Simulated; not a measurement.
**Field-gradient calculation, with input and output: Fe₃PO₇ (part 1 of 2)**

- system: Fe₃PO₇ (R3m, 11 atoms in the cell)
- method: DFT, LDA, plane-wave PAW, default files, scalar-relativistic, spin-polarised

It belongs to a series of runs on one base structure; here: functional LDA at the relaxed positions. Figures and captions count atoms from 1; the log counts them from 0 in places.

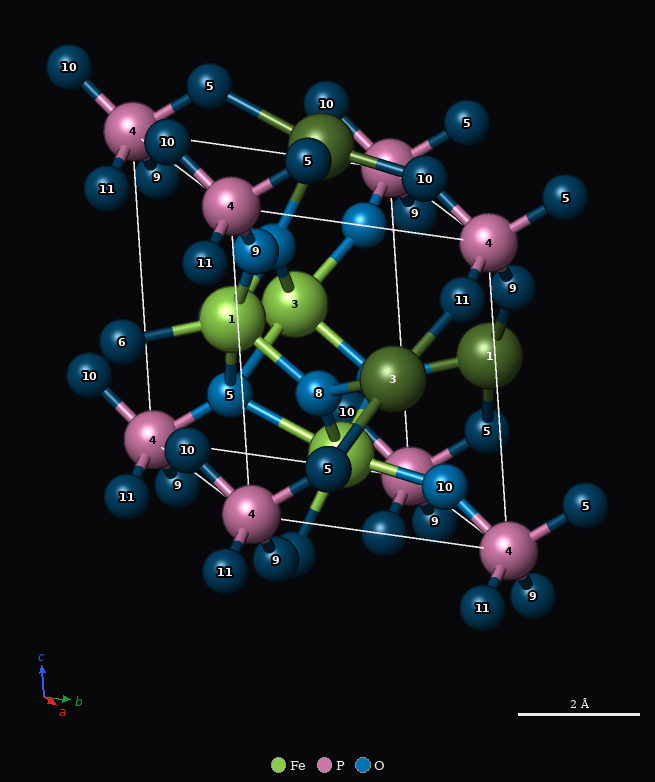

Fig. 1: The structure as given in the input (ball-and-stick view of the cell of the calculation, seen slightly off an axis; neighbours outside the cell are drawn fainter; atoms are numbered from 1 in the order of the input). Near neighbours in the crystal (not all of them lie inside the picture): Fe has 5 O at 1.89 to 2.19 Å; P has 4 O at 1.53 to 1.57 Å; O has 3 Fe at 2.19 Å and 1 P at 1.57 Å; O has 3 Fe at 1.89 to 1.93 Å; O has 1 Fe at 1.89 Å and 1 P at 1.53 Å.

The input:
```yaml
crystal:
  lattice:
    - [4.0030001336, 2.3111332047, 2.28767]
    - [-4.0030001336, 2.3111332047, 2.28767]
    - [0.0, -4.6222664094, 2.28767]
  atoms:
    - { symbol: Fe, position: [0.5405880184, 0.1477228659, 0.5405880184], spin: 5.0 }
    - { symbol: Fe, position: [0.5405880184, 0.5405880184, 0.1477228659], spin: 5.0 }
    - { symbol: Fe, position: [0.1477228659, 0.5405880184, 0.5405880184], spin: 5.0 }
    - { symbol: P, position: [0.0030602969, 0.0030602969, 0.0030602969] }
    - { symbol: O, position: [0.2318960405, 0.2318960405, 0.2318960405] }
    - { symbol: O, position: [0.3834719866, 0.767292954, 0.3834719866] }
    - { symbol: O, position: [0.3834719866, 0.3834719866, 0.767292954] }
    - { symbol: O, position: [0.767292954, 0.3834719866, 0.3834719866] }
    - { symbol: O, position: [0.8323268554, 0.149454122, 0.8323268554] }
    - { symbol: O, position: [0.8323268554, 0.8323268554, 0.149454122] }
    - { symbol: O, position: [0.149454122, 0.8323268554, 0.8323268554] }
magnetization:
  spin_polarized: true
kpoints:
  mp_grid: { grid: [6, 6, 6] }
scf:
  occupations: { method: fermi_dirac, width: 0.02 }
hamiltonian:
  xc: lda
  pseudopotentials: { kind: paw }
output:
  forces: true
  stress: true
  populations: true
  efg:
    quadrupole_moments_barn: { Fe: 0.16, O: -0.02558 }
    contact_densities: true
```

Launched with:
```bash
dft run input.yaml --threads 4 --pin off --max-ram 8192MiB --backend cpu --events-out ev --progress --plain --runs-dir out
```

Output:
```
Warning: where an SCF of this run starts from atoms to list the orders of its open shells, Fe (sites 0, 1, 2, from 0) starts with 4.00 μB on its 3d shell, in the place of the 5.00 μB that the deck gives it: its open shells can hold no more by Hund's first rule. To start from spheres of the given moment, type scf.initial_density.shell_occupations: []
Engine: dft, x86_64-unknown-linux-gnu
Pseudopotentials: kind: paw
Pseudopotential: Fe, paw, valence charge 16, recommended cutoff 420 eV (normal), Fe.paw
Pseudopotential: P, paw, valence charge 5, recommended cutoff 420 eV (normal), P.paw
Pseudopotential: O, paw, valence charge 6, recommended cutoff 420 eV (normal), O.paw
Functional definition: SPW92
  exchange = slater_x
  correlation = pw_c
Crystal: 11 atoms, lattice volume = 126.986 Å³
Basis set: ecut = 420 eV, 2497 PW (Γ)
Bands: 66, of which v1, the nominal top of the filled ones, is band 48 counted from 1 (47 counted from 0)
Symmetry: 6 space group operations
Space group: R3m (ITA 160), of the structure as read, at distance tolerance 5.0e-5 Å
Magnetic group: BNS 160.65 (UNI 1295), of the structure as read, at distance tolerance 5.0e-5 Å
k-points: 32 of 216 (time reversal used)
Non-local potential: Fe, projectors of the file, l = 0: 3, l = 1: 2, l = 2: 3, l = 3: 1
Non-local potential: P, projectors of the file, l = 0: 2, l = 1: 2, l = 2: 2
Non-local potential: O, projectors of the file, l = 0: 2, l = 1: 2, l = 2: 1
PAW form: soft (Blöchl's): semilocal exchange-correlation on the pseudo side does not see the compensation charge
PAW frozen core: Fe, regenerated for the run's functional, and the local potential with it (the file was generated under x = pbe(κ = 0.804, μ = 0.2195149727645171), c = pbe(β = 0.06672455060314922))
PAW frozen core: P, regenerated for the run's functional, and the local potential with it (the file was generated under x = pbe(κ = 0.804, μ = 0.2195149727645171), c = pbe(β = 0.06672455060314922))
PAW frozen core: O, regenerated for the run's functional, and the local potential with it (the file was generated under x = pbe(κ = 0.804, μ = 0.2195149727645171), c = pbe(β = 0.06672455060314922))
PAW one-centre angular grid: Fe, 590 points (default); XC on 64 Gauss nodes
PAW one-centre angular grid: P, 110 points (default); XC on 64 Gauss nodes
PAW one-centre angular grid: O, 110 points (default); XC on 64 Gauss nodes
Initial density: superposition of atomic densities (chi_scale 0.1, normalization cell, long waves kept (reshape's long-wave potential 0.18 eV rms))
Starting moments: Σ|m| = 15 μB on 3 of 11 sites
Initial wavefunctions: pseudopotential atomic-orbital guess
Functional: x = slater, c = lda
SCF iter   1: F=—  HF=-17872.192539 eV  |F-HF|=—  |Δ(HF+E_count)|=         —  Δρ=8.70e-2 (↑5.61e-2 ↓8.70e-2)  dr2=2.87e1  dr2_m=1.17e0  M=11.298 μB ∫|m|=11.384 μB  β_m=0.30  ethr=3.10e-3  ⟨swp⟩=6.9  Hψ=17726  notcnv=0  defer=8
Mixer restart at iter 1: flushing history
preconditioner: auto → Kerker (q_TF=auto, 2.599 Å⁻¹)  [metal: Δε(μ)=0.006 eV  Ē_g=12.749 eV  σ=0.020 eV  W_gap=0.08  n_scr=42 (ndim 8)  ℏωp=27.8 eV  f_vac=0.030  D(μ)=14.02/eV (n_scr^D=200)]
spin=Collinear: Kerker preconditioning applied to the charge; magnetization (m = ρ↑ − ρ↓) channel mixes plain (no charge-response kernel on spin).
SCF iter   2: F=—  HF=-17871.611742 eV  |F-HF|=—  |Δ(HF+E_count)|=   5.81e-1  Δρ=3.96e-2 (↑3.96e-2 ↓2.92e-2)  dr2=7.32e0  dr2_m=5.04e-1  M=12.695 μB ∫|m|=12.697 μB  β_m=0.37  ethr=3.10e-3  ⟨swp⟩=3.0  Hψ=8961  notcnv=0  defer=517
SCF iter   3: F=—  HF=-17870.792192 eV  |F-HF|=—  |Δ(HF+E_count)|=   8.20e-1  Δρ=2.13e-2 (↑2.13e-2 ↓2.13e-2)  dr2=3.03e0  dr2_m=1.88e-1  M=12.884 μB ∫|m|=12.887 μB  β_m=0.53  ethr=3.10e-3  ⟨swp⟩=2.8  Hψ=6309  notcnv=0  defer=510
SCF iter   4: F=—  HF=-17870.137798 eV  |F-HF|=—  |Δ(HF+E_count)|=   6.54e-1  Δρ=2.40e-2 (↑1.58e-2 ↓2.40e-2)  dr2=4.58e-1  dr2_m=3.79e-1  M=14.137 μB ∫|m|=14.143 μB  β_m=0.63  ethr=3.10e-3  ⟨swp⟩=2.9  Hψ=6565  notcnv=0  defer=510
SCF iter   5: F=—  HF=-17870.162979 eV  |F-HF|=—  |Δ(HF+E_count)|=   2.52e-2  Δρ=2.28e-2 (↑9.69e-3 ↓2.28e-2)  dr2=4.19e-1  dr2_m=2.39e-1  M=14.624 μB ∫|m|=14.632 μB  β_m=0.82  ethr=4.82e-4  ⟨swp⟩=3.6  Hψ=6418  notcnv=0  defer=498
SCF iter   6: F=—  HF=-17870.215759 eV  |F-HF|=—  |Δ(HF+E_count)|=   5.28e-2  Δρ=1.17e-2 (↑6.35e-3 ↓1.17e-2)  dr2=1.39e-1  dr2_m=6.98e-2  M=14.739 μB ∫|m|=14.745 μB  β_m=0.72  ethr=4.41e-4  ⟨swp⟩=2.9  Hψ=6760  notcnv=0  defer=498
SCF iter   7: F=—  HF=-17870.197101 eV  |F-HF|=—  |Δ(HF+E_count)|=         —  Δρ=3.12e-3 (↑3.12e-3 ↓2.75e-3)  dr2=4.43e-3  dr2_m=8.83e-3  M=14.652 μB ∫|m|=14.657 μB  β_m=0.72  ethr=1.46e-4  ⟨swp⟩=3.1  Hψ=6682  notcnv=0  defer=489
Mixer restart at iter 7: flushing history
SCF iter   8: F=—  HF=-17870.198452 eV  |F-HF|=—  |Δ(HF+E_count)|=   1.35e-3  Δρ=1.39e-3 (↑1.39e-3 ↓1.27e-3)  dr2=1.92e-3  dr2_m=1.75e-3  M=14.675 μB ∫|m|=14.682 μB  β_m=0.86  ethr=4.67e-6  ⟨swp⟩=2.8  Hψ=6600  notcnv=0  defer=489
SCF iter   9: F=—  HF=-17870.198596 eV  |F-HF|=—  |Δ(HF+E_count)|=   1.44e-4  Δρ=4.14e-4 (↑2.73e-4 ↓4.14e-4)  dr2=5.03e-4  dr2_m=1.77e-5  M=14.685 μB ∫|m|=14.691 μB  β_m=0.80  ethr=2.02e-6  ⟨swp⟩=2.0  Hψ=6738  notcnv=0  defer=489
SCF iter  10: F=—  HF=-17870.198628 eV  |F-HF|=—  |Δ(HF+E_count)|=   3.15e-5  Δρ=2.19e-4 (↑2.19e-4 ↓1.32e-4)  dr2=1.59e-4  dr2_m=1.60e-5  M=14.683 μB ∫|m|=14.689 μB  β_m=0.90  ethr=5.30e-7  ⟨swp⟩=2.2  Hψ=7566  notcnv=0  defer=489
SCF iter  11: F=—  HF=-17870.198637 eV  |F-HF|=—  |Δ(HF+E_count)|=   9.34e-6  Δρ=1.09e-4 (↑1.03e-4 ↓1.09e-4)  dr2=7.87e-5  dr2_m=1.18e-6  M=14.680 μB ∫|m|=14.686 μB  β_m=0.87  ethr=1.67e-7  ⟨swp⟩=2.1  Hψ=6772  notcnv=0  defer=489
SCF iter  12: F=—  HF=-17870.198622 eV  |F-HF|=—  |Δ(HF+E_count)|=   1.46e-5  Δρ=5.26e-5 (↑3.64e-5 ↓5.26e-5)  dr2=8.31e-6  dr2_m=1.28e-6  M=14.679 μB ∫|m|=14.685 μB  β_m=0.86  ethr=8.29e-8  ⟨swp⟩=2.3  Hψ=6547  notcnv=0  defer=489
SCF iter  13: F=—  HF=-17870.198622 eV  |F-HF|=—  |Δ(HF+E_count)|=   9.29e-8  Δρ=3.60e-5 (↑2.00e-5 ↓3.60e-5)  dr2=1.14e-6  dr2_m=7.31e-7  M=14.680 μB ∫|m|=14.686 μB  β_m=0.93  ethr=8.74e-9  ⟨swp⟩=2.5  Hψ=6606  notcnv=0  defer=489
SCF iter  14: F=—  HF=-17870.198623 eV  |F-HF|=—  |Δ(HF+E_count)|=   5.50e-7  Δρ=1.03e-5 (↑3.77e-6 ↓1.03e-5)  dr2=1.97e-7  dr2_m=2.19e-8  M=14.680 μB ∫|m|=14.687 μB  β_m=0.96  ethr=1.20e-9  ⟨swp⟩=2.1  Hψ=5990  notcnv=0  defer=489
SCF iter  15: F=—  HF=-17870.198623 eV  |F-HF|=—  |Δ(HF+E_count)|=   3.87e-8  Δρ=4.46e-6 (↑2.50e-6 ↓4.46e-6)  dr2=2.17e-8  dr2_m=9.73e-9  M=14.680 μB ∫|m|=14.687 μB  β_m=0.98  ethr=2.07e-10  ⟨swp⟩=2.7  Hψ=7358  notcnv=0  defer=489
SCF iter  16: F=-17870.198623 eV  HF=-17870.198623 eV  |F-HF|=7.49e-9  |Δ(HF+E_count)|=   7.20e-9  Δρ=2.73e-6 (↑1.16e-6 ↓2.73e-6)  dr2=1.06e-8  dr2_m=2.53e-9  M=14.680 μB ∫|m|=14.687 μB  ethr=2.29e-11  ⟨swp⟩=12.1  Hψ=21323  notcnv=0
SCF 1 converged in 16 iterations: F = -17870.198623 eV  dr2 = 1.06e-8
  greatest PAW one-centre occupation: 1.004 electrons in one spin orbital (limit 2), on the Fe atom at site 1 (counted from 0), in its partial waves of l = 1
```

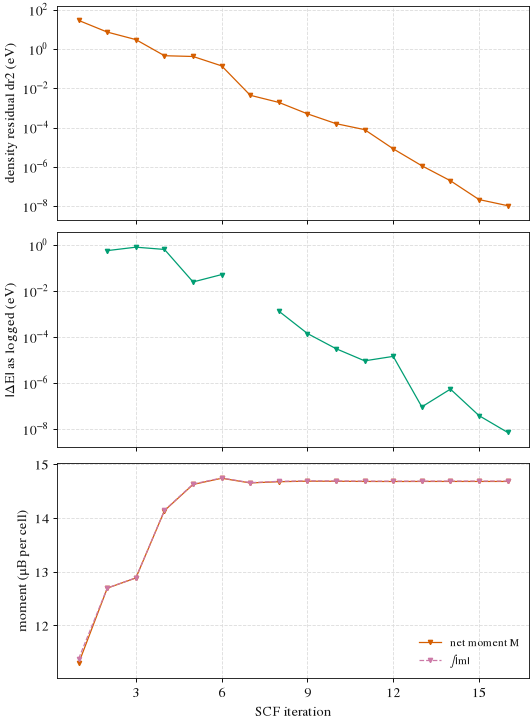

Fig. 2: Convergence of the self-consistent field: density residual dr2, size of the energy change and magnetic moment against the SCF iteration. The residual falls at every step. The net moment goes from 11.3 to 14.7 μB per cell.

```
WARN: an SCF from ferrimagnetic starting moments (-5.00, 5.00, 5.00, 0.00, 0.00, 0.00, 0.00, 0.00, 0.00, 0.00, 0.00 Bohr magnetons, atom by atom) was not made, by what the run has read of turns of its moments that order reads lower: the deck asks for what bars it, or types moments that do (magnetization.spin_polarized, in the input reference, names some of the keys), or the run goes by scf.lower_state_search: light, the default, which as a rule tries one only behind a close that has lost an order of both signs, or on which an open d or half-filled 4f shell of a PAW file has lost a moment that was set nearer to Hund's than to what is left; or, under a Hubbard U, one that names an f shell that the input leaves bare beside given moments, or a larger moment for a shell of low spin that is given one. standard, with a start from the atoms, tries one behind each close (in a relaxation, ahead of its steps or at their end). To set out from that order, type those moments (crystal.atoms[].spin; where shells were raised to Hund's moment, beside crystal.symmetry.detect: false) under scf.lower_state_search: light. The bands of the close that named these starting moments, or of the one ahead of a search that led to it (under cold or Methfessel-Paxton smearing those of the Gaussian ahead of it) read a cost of -2034.35 meV for the turn to them, carried on from a small turn (-2034.35 by the pairs of d shells alone)
SCF converged after 16 iterations
Magnetization: 14.6803 μB (54.8402 up, 40.1598 down)
Absolute magnetization: 14.6867 μB (∫|ρ↑−ρ↓|, with the PAW one-centre terms)
Spin contamination: 0.0238 ħ² per cell (⟨S²⟩ above its minimum at these occupations)
Per-site moments (μB) at R_I (Å): [(3.6082465792701033, 0.7814900516997806), (3.6082465792700975, 0.7814900516997807), (3.608246579270099, 0.7814900516997806), (0.018418738662098144, 0.6320621423569758), (0.15848825333187871, 0.6478320736322473), (0.46138812130418017, 0.7816729698100208), (0.4613881213041796, 0.7816729698100205), (0.4613881213041804, 0.7816729698100208), (0.1469588394211885, 0.6320621423569759), (0.14695883942118804, 0.6320621423569758), (0.14695883942118848, 0.6320621423569759)]
Free energy (F): -17870.198623 eV
Harris-Foulkes:  -17870.198623 eV  (|F-HF|=7.49e-9)
Internal energy: -17870.190293 eV  (E = F + TS)
E sigma→0 (E₀):  -17870.194458 eV
Entropy (-TS):   -0.008330 eV (-0.757 meV/atom)
Fermi energy:    7.549242 eV
--- Per-component energies (eV) ---
  E_band       = -1280.492992
  E_kinetic    = 2310.841167
  E_local      = -12054.543606  (includes V_loc(G=0)·N_el)
  E_nonlocal   = 1072.099727
  E_hartree    = 4850.974982
  E_xc         = -907.422542
  E_vxc        = -1151.870717  (∫ρ·V_xc dr)
  E_paw        = -5489.486244  (= ΣΔE_a)
  E_vpaw       = -1158.984561  (= ΣTr[D̂ρ^β])
  E_aug_tail   = 0.021276  (compensation charges beyond the density's cutoff)
  E_ewald      = -7654.675463
  E_core_change = 2.000409  (= ΣΔE_core)
  E_smearing   = -0.008330  (= −TS)
  E_closure    = -0.000000  (closes the sum)
  Σ components = -17870.198623   (vs F -17870.198623, Δ=0.00e0)
```

Timing: the run behind this (11 atoms in its input) took 21 s of wall time on 4 threads of Intel Xeon Platinum 8488C (Sapphire Rapids), with a peak memory of 0.79 GiB. The host was shared, so the time is rough. The program was a development build.
